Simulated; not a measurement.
# Al2O3 (R-3c): Y_Al, q = −1, part 2 of 2

Wanted: the geometry of Y_Al at charge −1 in Al2O3 (R-3c), and the states that it brings. We take a cell of 80 host atoms with 1 Al taken out and 1 Y put in.

Plane-wave PAW DFT, PBEsol; relaxation and single points of a defect supercell at fixed charge in a uniform background.

So far: Starting point; Relaxing the atoms, PBEsol.

### Step 2. Relaxing the atoms, PBEsol (continued)

Level of this step: plane-wave PAW DFT, PBEsol; relaxation of all atoms of a defect supercell at fixed charge in a uniform background; PAW set soft_1.

Step by step:

```csv
step,energy less that of the first step (eV),largest force component (eV/Å)
1,0.0000,10.2577
2,-5.0848,1.9627
3,-6.3527,0.6261
4,-6.5032,0.1244
5,-6.5079,0.0057
6,-6.5079,0.0056
```

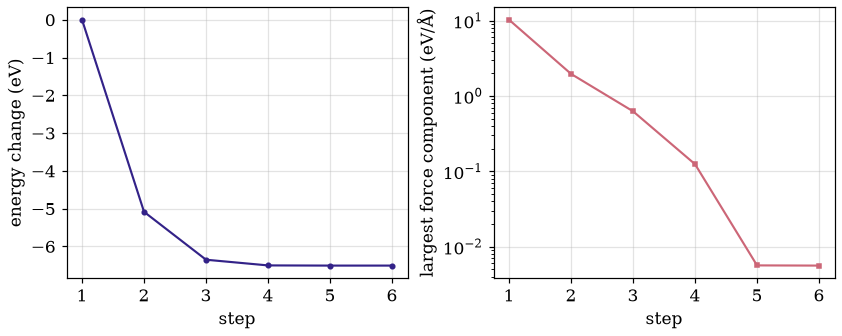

Energy and largest force along the relaxation.

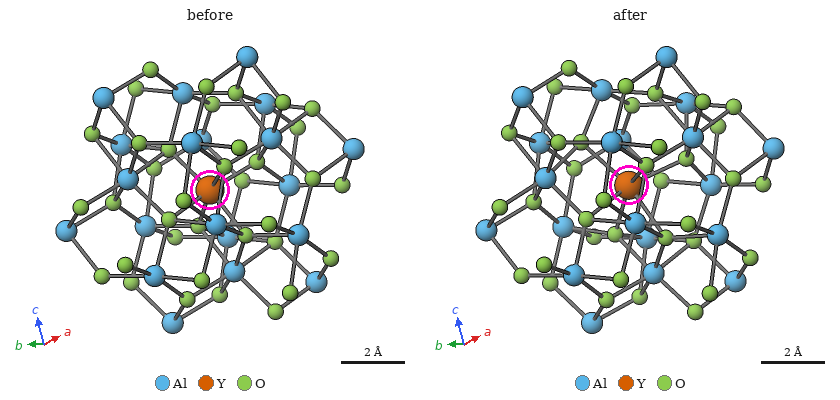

Before and after: the atoms that start within 5 Å of the centre. Y2, which moves most, is ringed if it is among them.

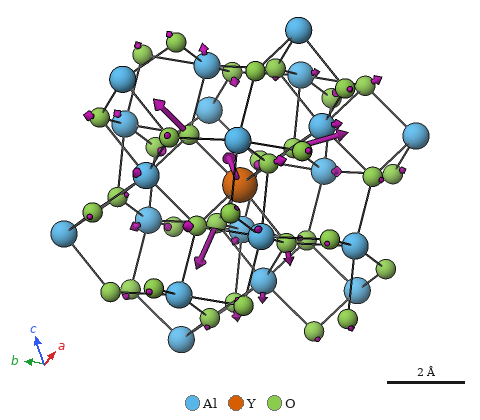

Displacements in the relaxation from the typed sites near the centre, exaggerated, the mean shift taken out; the longest in the cell stands for 0.33 Å.

The atoms that moved most (Å, from the sites as typed, ahead of the random displacement, the mean shift of all atoms taken out):

```
atom      dx      dy      dz  length
  Y2   0.000   0.000   0.327   0.327
 O49   0.326   0.010   0.020   0.327
 O26  -0.171   0.277   0.020   0.327
 O20  -0.154  -0.287   0.020   0.326
 O47  -0.011   0.083  -0.055   0.100
 O18   0.077  -0.032  -0.055   0.100
 O25  -0.066  -0.050  -0.055   0.100
Al41   0.066   0.042   0.030   0.084
```

The largest force component ends at 0.0056 eV/Å, within the tolerance of 0.02 eV/Å. The energy fell by 6.51 eV, counted from the randomly displaced start.

Neighbours of Y2 at the end:

| atom | distance (Å) |
| --- | --- |
| O49 | 2.056 |
| O26 | 2.056 |
| O20 | 2.056 |
| O47 | 2.292 |
| O18 | 2.292 |
| O25 | 2.293 |
| Al1 | 2.931 |
| Al53 | 2.947 |
| Al63 | 2.947 |
| Al33 | 2.947 |

### Step 3. Single point on the relaxed structure

Defect states can disperse in a cell of this size, so the energy is taken again at a 2×2×2 shifted mesh, on the relaxed structure. This run also reports how far each state near the gap is spread, and the spin density at the nuclei.

The sampling is now a 2×2×2 shifted mesh.

qm1_M1.point/input.yaml reads:

```yaml
crystal:
  checkpoint: "../qm1_M1.relax.run"
  host: checkpoint
total_charge: -1
basis:
  ecutwfc: 420
  xc_grid: 2
hamiltonian:
  xc: pbesol
  pseudopotentials: { kind: paw, paw: { folder: soft_1 }, xc_functional: pbe }
kpoints:
  mp_grid: { grid: [2, 2, 2], shift: [0.5, 0.5, 0.5] }
magnetization:
  spin_polarized: true
  initial_magnetization: 1
  spin_locking: { lock_magnetization: hard }
scf:
  occupations: { method: fermi_dirac, width: 0.01 }
  max_iter: 60
output:
  forces: true
  eigenvalues: true
  charged_corrections:
    epsilon: [3.29, 3.29, 3.26]
    static_epsilon: [9.66, 9.66, 11.75]
    defect_position: [0.426023, 0.426023, 0.426023]
  eigenstates: { localisation: true }
  populations: true
  efg: {}
  band_densities: [{ bands: [v1, v1] }, { bands: [c1, c1] }]
  write_density: true
  write_potential: true
  volumetric_format: npy
  elf: true
checkpoint:
  read: "../qm1_M1.relax.run"
  write: "../qm1_M1.point.run"
  compress: false
  write_wavefunctions: false
  write_every: 100000
```

The run is started by

```bash
> dft run input.yaml --threads 4 --pin off --max-ram 7536MiB --backend cpu --events-out ev --progress --plain --runs-dir out
```

Numbers of over 12 decimals in the logs are rounded to 6 here.

Log:

```text
[...]
crystal.checkpoint: the structure is that of <dir>, a `relax` run, at its step 6: its result, under pbesol at a charge of -1 e; 80 atoms read, 0 with a starting moment; crystal.structure_sha256 for this input is
Y: output.efg is read without spin–orbit coupling, which moves field gradients at and beside such atoms by some per cent and up to a factor of two; PAW files take it under magnetization.noncollinear and magnetization.spin_orbit
[...]
Crystal: 80 atoms, lattice volume = 684.717 Å³
Basis set: ecut = 420 eV, 13355 PW (Γ), exchange–correlation on 144×144×144 points (8 copies of the dense FFT grid, shifted against one another)
Bands: 277, of which v1, the nominal top of the filled ones, is band 197 counted from 1 (196 counted from 0)
Symmetry: 1 space group operations
[...]
k-points: 4 of 8 (time reversal used)
[...]
Starting moments: Σ|m| = 1 μB on 80 of 80 sites; this step starts from the density that it was given
[...]
SCF iter   9: F=-47086.026548 eV  HF=-47086.026548 eV  |F-HF|=6.11e-10  |Δ(HF+E_count)|=   1.59e-9  Δρ=3.23e-7 (↑3.23e-7 ↓2.87e-7)  dr2=1.84e-9  dr2_m=5.48e-11  M=1.000 μB ∫|m|=1.014 μB  ethr=5.40e-12  ⟨swp⟩=7.2  Hψ=9901  notcnv=0
SCF 1 converged in 9 iterations: F = -47086.026548 eV  dr2 = 1.84e-9
[...]
SCF converged after 9 iterations
Stability checked in part: among states of this total moment the steps that led to this state did not find it unstable. No probe was made; neither looks for a lower state of another moment (fixed_total_moment; see scf.lower_state_search)
Magnetization: 1.0000 μB (197.0000 up, 196.0000 down)
Absolute magnetization: 1.0142 μB (∫|ρ↑−ρ↓|, with the PAW one-centre terms)
[...]
Per-site moments (μB) at R_I (Å): [(0.00195577, 0.773143), (0.045797, 0.848010), (0.00225934, 0.767631), [... 77 left out ...]
Free energy (F): -47086.026548 eV
[...]
Internal energy: -47086.026548 eV  (E = F + TS)
E sigma→0 (E₀):  -47086.026548 eV
Entropy (-TS):   -0.000000 eV (-0.000 meV/atom)
Fermi energy:    14.572046 (↑ 15.087987, ↓ 11.131177) eV
[...]
--- Forces (eV/Å), atoms counted from 1 ---
  atom   1  Al    -0.00234751     0.00073585     0.24068731
  atom   2  Y     -0.00212551    -0.00022126     0.09599365
  [... 15 atoms left out ...]
  atom  18  O      0.08495855    -0.17919316    -0.12541925
  [... 1 atom left out ...]
  atom  20  O     -0.18674702    -0.22853918    -0.06489929
  [... 4 atoms left out ...]
  atom  25  O     -0.19630329     0.01509076    -0.12452203
  atom  26  O     -0.10511205     0.27563710    -0.06457258
  [... 6 atoms left out ...]
  atom  33  Al     0.12071468     0.07110787     0.06428859
  [... 13 atoms left out ...]
  atom  47  O      0.11370974     0.16320453    -0.12524410
  [... 1 atom left out ...]
  atom  49  O      0.28882987    -0.05097306    -0.06508027
  [... 3 atoms left out ...]
  atom  53  Al    -0.11825580     0.07487173     0.06605808
  [... 27 atoms left out ...]
  max |Σ_I F_I| component: 1.22e-5 eV/Å
--- PAW observables at the nuclei: V_zz in 10²¹ V/m², potentials from the cell's mean, atoms counted from 1 ---
  atom   1  Al V_zz =    +0.431123   η = 0.0058   by run symmetry: allowed
            electrostatic potential = -1231.957329 V   contact ρ = 10081.847728 e/Å³   contact ρ_s (e/Å³): all electrons +0.212396, valence +0.217115
  atom   2  Y  V_zz =   +10.983444   η = 0.0010   by run symmetry: allowed
[...]
atom  18  O  V_zz =    -4.578742   η = 0.7434   by run symmetry: allowed
[...]
atom  20  O  V_zz =    -5.541377   η = 0.6590   by run symmetry: allowed
[...]
atom  25  O  V_zz =    -4.578846   η = 0.7433   by run symmetry: allowed
[...]
atom  26  O  V_zz =    -5.539765   η = 0.6589   by run symmetry: allowed
[...]
atom  33  Al V_zz =    +0.689082   η = 0.9093   by run symmetry: allowed
[...]
atom  47  O  V_zz =    -4.578355   η = 0.7445   by run symmetry: allowed
[...]
atom  49  O  V_zz =    -5.542861   η = 0.6587   by run symmetry: allowed
[...]
atom  53  Al V_zz =    +0.690108   η = 0.9130   by run symmetry: allowed
[...]
F Makov-Payne    = n/a  (the rows are of the electrons' constant alone; dft place-levels tells what screens the charge)
[...]
--- Band table (eV; the first three rows and the last of 8) ---
[...]
[... further k-points left out ...]
--- Löwdin populations: 80 sites ---
  site symbol       q [e]    m [muB]
     0     Al      1.7733     0.0075
     1      Y     10.0293     0.1831
  [... 15 atoms left out ...]
    17      O      6.7580     0.0101
  [... 1 atom left out ...]
    19      O      6.7265     0.0043
  [... 4 atoms left out ...]
    24      O      6.7580     0.0101
    25      O      6.7265     0.0043
  [... 6 atoms left out ...]
    32     Al      1.7699     0.0144
  [... 13 atoms left out ...]
    46      O      6.7580     0.0101
  [... 1 atom left out ...]
    48      O      6.7265     0.0043
  [... 3 atoms left out ...]
    52     Al      1.7698     0.0144
  [... 27 atoms left out ...]
  spilling = 0.007797 (of n_electrons = 393.000000)
--- Band densities, each state counted as filled ---
  window                                       electrons  max residual (eV)  cut levels
  bands: [v1, v1]                    1.000000 + 1.000000             3.3e-4           0
  bands: [c1, c1]                    1.000000 + 1.000000             4.6e-4           0
```

Run time: 7.5 min. Hardware: 4 threads of AMD EPYC 7571, shared host; peak memory 4.1 GiB.

In the SCF lines HF is the Harris–Foulkes energy and dr2 the Hartree energy of the density residual, in eV; the loop may stop once dr2 is under the threshold and the program's other checks hold. Hψ counts applications of the Hamiltonian.

Under PBEsol at a 2×2×2 shifted mesh the largest force component on this structure is 0.37 eV/Å, so it isn't at rest in these settings.

States next to the filling edge at the first k-point, on the run's own zero (eigenstates.tsv). The participation number counts the atoms that a state is spread over, of 80; bands count from 0.

| spin | band | energy (eV) | occupation | participation | largest share on | share |
| --- | --- | --- | --- | --- | --- | --- |
| down | 190 | 7.606 | 1.00 | 27.3 | O20 | 0.09 |
| down | 191 | 7.672 | 1.00 | 38.2 | O18 | 0.05 |
| down | 192 | 7.727 | 1.00 | 47.5 | O6 | 0.04 |
| down | 193 | 7.765 | 1.00 | 16.3 | O25 | 0.13 |
| down | 194 | 8.020 | 1.00 | 17.9 | O26 | 0.09 |
| down | 195 | 8.068 | 1.00 | 17.3 | O49 | 0.10 |
| down | 196 | 14.195 | 0.00 | 78.3 | O38 | 0.02 |
| down | 197 | 15.345 | 0.00 | 3.8 | Y2 | 0.49 |
| down | 198 | 15.348 | 0.00 | 3.8 | Y2 | 0.49 |
| down | 199 | 15.586 | 0.00 | 7.9 | Y2 | 0.34 |
| down | 200 | 15.702 | 0.00 | 44.6 | Y2 | 0.11 |
| up | 191 | 7.659 | 1.00 | 38.1 | O18 | 0.05 |
| up | 192 | 7.715 | 1.00 | 47.3 | O6 | 0.04 |
| up | 193 | 7.750 | 1.00 | 16.4 | O25 | 0.13 |
| up | 194 | 8.008 | 1.00 | 17.9 | O26 | 0.09 |
| up | 195 | 8.056 | 1.00 | 17.3 | O49 | 0.10 |
| up | 196 | 14.135 | 1.00 | 77.0 | O38 | 0.02 |
| up | 197 | 15.239 | 0.00 | 4.9 | Y2 | 0.43 |
| up | 198 | 15.270 | 0.00 | 3.8 | Y2 | 0.50 |
| up | 199 | 15.271 | 0.00 | 3.8 | Y2 | 0.49 |
| up | 200 | 15.645 | 0.00 | 77.1 | Y2 | 0.02 |
| up | 201 | 16.646 | 0.00 | 66.8 | Al12 | 0.02 |

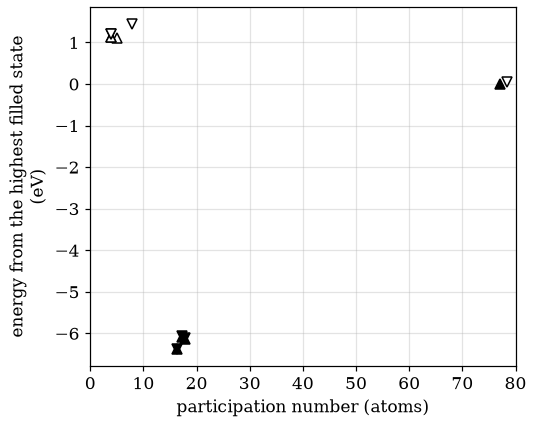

States next to the filling edge at the first k-point: energy against spread. Filled marks are occupied, open marks empty; triangles up and down are the spins.

Valence electrons by atom (Löwdin), nearest atoms first, with the excess over far atoms of the same element, which can also hold differences between inequivalent host sites (the log counts sites from 0):

```csv
atom,distance from the centre (Å),electrons,excess
Y2,0.32,10.029,-
O18,2.06,6.758,-0.023
O25,2.07,6.758,-0.023
O47,2.07,6.758,-0.023
O20,2.16,6.727,-0.054
O49,2.16,6.726,-0.054
O26,2.17,6.727,-0.054
Al1,2.61,1.773,0.013
```

The largest moments in the atoms' spheres: Y2 0.05, O38 0.01, O65 0.01, O57 0.01, O59 0.01, O40 0.01 μB.

Isotropic hyperfine couplings from the contact spin densities (Fermi contact term with core polarisation, no dipolar part), the largest:

```csv
atom,isotope,distance from the centre (Å),contact spin density (e/Å³),A (MHz)
O57,17O,3.35,1.23,-110.1
O38,17O,3.36,1.23,-110.1
O65,17O,3.36,1.23,-110.1
Al73,27Al,3.83,0.569,98.3
Al42,27Al,5.12,0.549,94.8
Al12,27Al,5.13,0.549,94.8
Al22,27Al,5.12,0.549,94.8
Al53,27Al,2.87,0.402,69.5
Al63,27Al,2.88,0.402,69.4
Al33,27Al,2.87,0.402,69.4
```

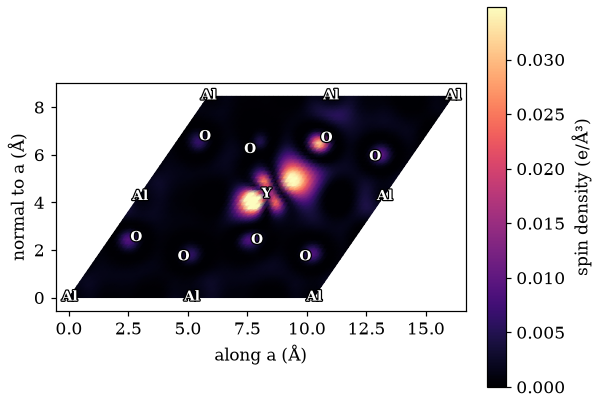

Spin density in the ac plane at fractional y = 0.426, through the centre, with atoms of Y and O and Al within 0.45 Å of it.

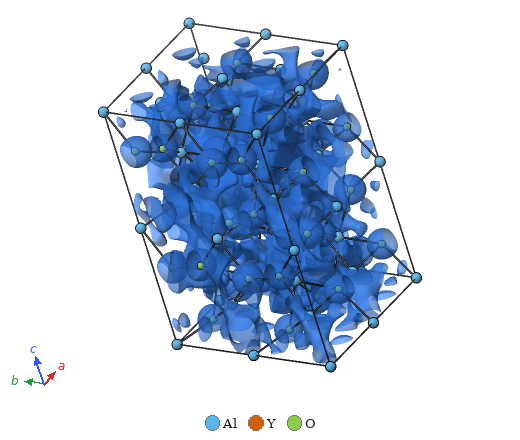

Surface of spin density = 0.0014 e/Å³, which holds about 70 % of the integral of its size. Bonds to atoms that aren't drawn are left out.

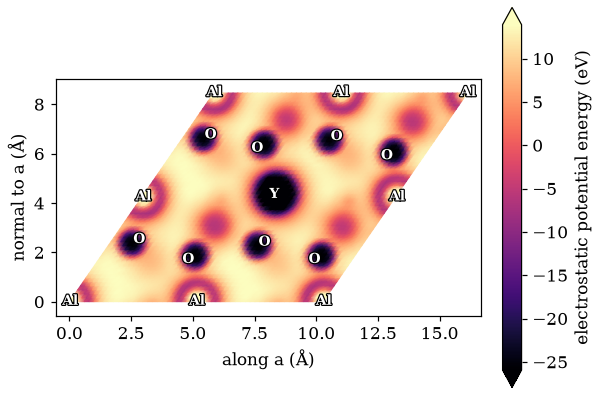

Electrostatic potential energy in the ac plane at fractional y = 0.426, through the centre, with atoms of Y and O and Al within 0.45 Å of it. With pseudopotentials it is smooth inside the atoms' cores, unlike the true potential.

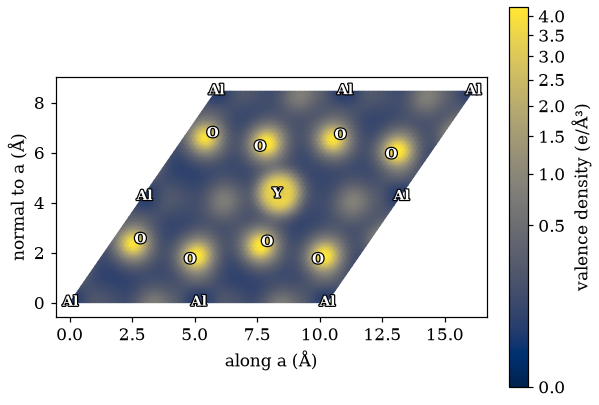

Valence density in the ac plane at fractional y = 0.426, through the centre, with atoms of Y and O and Al within 0.45 Å of it. It is the smooth field of the valence electrons, not physical close to the nuclei. The colour scale is stretched toward low values.

From the caveats of place-levels on the PBEsol run of this state at a 2×2×2 shifted mesh, each cut to its opening words:

- charge −1 (1 μB): it parts from the run at its places by a charge that spreads by about 2.1 Å along one vector (1.4 Å or more is wide), by its potential at epsilon [3.29, 3.29, [...]
- charge −1 (1 μB): a band-filling correction moves a carrier to the host's band edge, which changes its energy by -1.096 eV
- charge −1 (1 μB): its alignment with the host at atomic sites is doubtful: the mean over the far sites moves by -0.0796 eV from their farther parts to their nearer, more than [...]
- charge −1 (1 μB): the host's ions (past the first shell or, of a walk that freed a part, those that it held) aren't shown at rest: they stand up to 0.083 Å off their sites, 0.90 [...]
- charge −1 (1 μB): its displacements don't fall off away from the defect: farther atoms stand 0.019 Å off the host's places
- charge −1 (1 μB): its moments are held at its close (magnetization.spin_locking), by a field of 0.377 eV a Bohr magneton, and its energy and levels are of the state that this [...]

### Step 4. Outcome

```json
{
  "charge": "−1",
  "total moment": "1.00 μB, locked in the input",
  "energy gained in the first finished relaxation of this state as set up": "6.51 eV, from the randomly displaced start",
  "largest displacement from the ideal sites": "0.33 Å",
  "neighbours of Y2": "O 2.06, O 2.06, O 2.06, O 2.29, O 2.29, O 2.29 Å",
  "move of Y2 off its site": "0.33 Å",
  "states at the filling edge": "highest filled above lowest empty"
}
```

In words: At charge −1 the cell relaxes by 6.51 eV from its start (a figure that depends in part on that start) in its first finished relaxation; after the last one (PBEsol) atoms stand up to 0.33 Å from the ideal sites. place-levels (PBEsol) holds charge −1 at 1 μB, and puts (0/−1) at 6.04 eV (with band filling) above the valence top, with a gap of 6.04 eV. The energy fell by 6.508 eV from the randomly displaced start; against the sites as typed, Y2 ends farthest off, by 0.33 Å, once the mean shift is taken out. Against a neutral run at the same places, place-levels reads the difference in charge as wide (2.15 Å where it is widest against the cell, wide from 1.36 Å); the carrier so read can be that of either run. Under PBEsol at a 2×2×2 shifted mesh, the highest filled level lies above the lowest empty one, over k-points or spin channels, under a smearing of 0.01 eV. Under PBEsol at a 2×2×2 shifted mesh, the place-levels run that reads this state adds a band-filling term of -1.10 eV, which it does where it finds carriers beyond a band edge of the host. Under PBEsol the spin or a carrier reads as spread out; as far as it is, those hyperfine couplings shrink as the cell grows and aren't those of a centre alone. Limits: PBEsol makes the gap too small and tends to spread out bound carriers; force components of up to 0.37 eV/Å remain in a run at the final settings.

[Logs are printed without paths, hosts, clocks, repeated set-up lines and the standing remarks that a program may print on its own settings, such as how far it seeks lower states.]

[Hosts, paths, dates, database ids (printed as entryN), source tags and the programs' standing remarks are cut or masked in the printed files.]

[A defect's name tells the site on which it was built; relaxed atoms can leave that site.]

[For some hosts the program warned that the k-mesh of the response run may be too coarse for force constants and the static dielectric constant; such warnings are not shown here.]
